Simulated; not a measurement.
# Exchange couplings of EuIr₂

EuIr₂, cubic, space group Fd3̄m (No. 227); a = 7.634 Å. The couplings belong to the ferromagnetic state, calculated with the LDA+U functional (a plane-wave cutoff of 420 eV and 8 × 8 × 8 k-points), with U = 6 eV on Eu f; the moments are 6.84 μB on Eu, counted near the atoms alone. They come from small turns of the moments, whose directions were held while everything else could respond. Energies follow E = −Σ J(ij) e(i)·e(j) over all i ≠ j (each pair enters twice) with unit vectors e; J > 0 favours parallel moments.

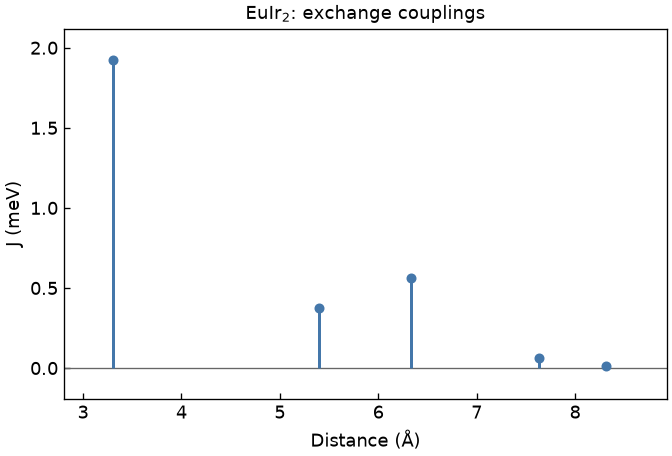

Pairs Eu–Eu at 3.31 Å (4 neighbours) have the strongest coupling: 1.92 meV, which favours parallel moments. The next strongest, 0.56 meV at 6.33 Å, also favours parallel moments. No pair farther apart than 6.33 Å has more than a tenth of the largest coupling (pairs were taken out to 11.3 Å). As a check, the couplings were set against total energies of other collinear orders: the costliest of the four lies 31.1 meV a magnetic atom above this state in self-consistent runs, and 30.4 meV by the couplings. This is the order of the calculation; it isn't set against experiment here. The cell is a computed one from the Materials Project, not a measured one.

Measured cost of the runs behind these results (LDA+U, spin-polarised, EuIr2, cutoff 420 eV), all on 4 threads of Arm Neoverse V2, shared host:

| run | atoms | k-mesh | runs | wall time |
| --- | --- | --- | --- | --- |
| SCF | 6 | 8×8×8 | 1 | 20 s |
| SCF | 12 | 8×4×8 | 1 | 55 s |
| SCF | 12 | 8×8×4 | 2 | 55 to 56 s each |
| SCF, exchange couplings and bands, from a saved state | 6 | 8×8×8 | 1 | 28 min |

Each time is that of one step. Some steps read the files of earlier runs, which need not all be listed here.
